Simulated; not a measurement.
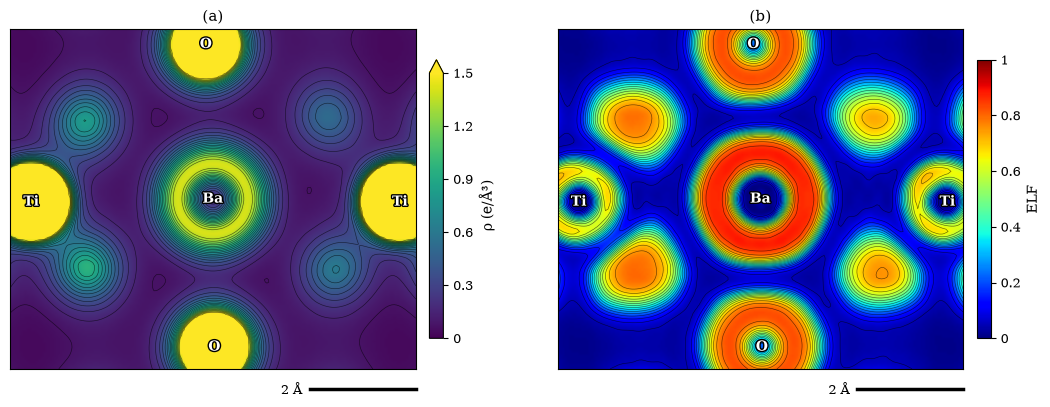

Figure 1: BaTiO3. (a) valence electron density; (b) ELF on the (11̄0) plane of the calculation cell.

Space group P4mm; a structure from a database of computed crystals, not necessarily the ambient phase; computed without spin polarisation.

All numbers below come from DFT r2SCAN, scalar-relativistic, plane waves, PAW.

The calculation's input:

```
crystal:
  lattice:
    - [3.9727519266, -3.9727519266, 0.0]
    - [0.0, 3.9727519266, -4.1114104749]
    - [3.9727519266, 3.9727519266, 4.1114104749]
  atoms:
    - { symbol: Ba, position: [0.971675135, 0.9433502699, 0.528324865] }
    - { symbol: Ba, position: [0.6383418016, 0.2766836033, 0.8616581984] }
    - { symbol: Ba, position: [0.3050084683, 0.6100169366, 0.1949915317] }
    - { symbol: Ti, position: [0.9656416314, 0.9312832629, 0.0343583686] }
    - { symbol: Ti, position: [0.6323082981, 0.2646165962, 0.3676917019] }
    - { symbol: Ti, position: [0.2989749648, 0.5979499295, 0.7010250352] }
    - { symbol: O, position: [0.81234717, 0.1246943399, 0.18765283] }
    - { symbol: O, position: [0.4790138366, 0.4580276733, 0.5209861634] }
    - { symbol: O, position: [0.1456805033, 0.7913610066, 0.8543194967] }
    - { symbol: O, position: [0.31234717, 0.1246943399, 0.18765283] }
    - { symbol: O, position: [0.9790138366, 0.4580276733, 0.5209861634] }
    - { symbol: O, position: [0.6456805033, 0.7913610066, 0.8543194967] }
    - { symbol: O, position: [0.817989897, 0.635979794, 0.182010103] }
    - { symbol: O, position: [0.4846565636, 0.9693131273, 0.5153434364] }
    - { symbol: O, position: [0.1513232303, 0.3026464606, 0.8486767697] }
basis:
  ecutwfc: 500
kpoints:
  mp_grid: { grid: [6, 6, 4] }
hamiltonian:
  xc: r2scan
scf:
  occupations: { method: gaussian, width: 0.02 }
output:
  forces: true
  stress: true
  eigenvalues: true
  write_density: true
  write_potential: true
  elf: true
  volumetric_format: npy
relax:
  adjacent_minimum: "off"
  f_tol: 0.015
  max_steps: 60
  cell: { stress_tol: 0.15 }
```

Command:

```sh
dft run input.yaml --threads 2 --pin off --max-ram 5120MiB --backend cpu --events-out ev --progress --plain --runs-dir out
```

Interpret the plot.

Atoms in the plane: Ba, Ti and O.
Atoms just off the plane (O, 0.8 Å away) can leave unmarked features too.
Ba–O (2.79 Å): ρ at the midpoint is about 0.2 e/Å³; the ELF is about 0.10 at the midpoint (a largely ionic contact).
Ba–O (2.92 Å): ρ at the midpoint is about 0.16 e/Å³; the ELF is about 0.10 at the midpoint; a largely ionic contact.
Between the atoms the lowest density in this plane is 0.04 e/Å³.
The features right at Ba and Ti lie inside the PAW spheres, where the map follows smoothed inner orbitals and isn't to be read closely.

Does the calculation make it a metal, or give it a gap?

It is gapped, with a Kohn–Sham gap of 2.2 eV on the k-point mesh, an upper bound to the gap of this method.

Time and hardware: the r2SCAN cell relaxation behind this (15 atoms in its input) took 3.2 min of wall time on 2 threads of Arm Neoverse V1, with a peak memory of 1.3 GiB. The host was shared with other jobs. The program was a development build.
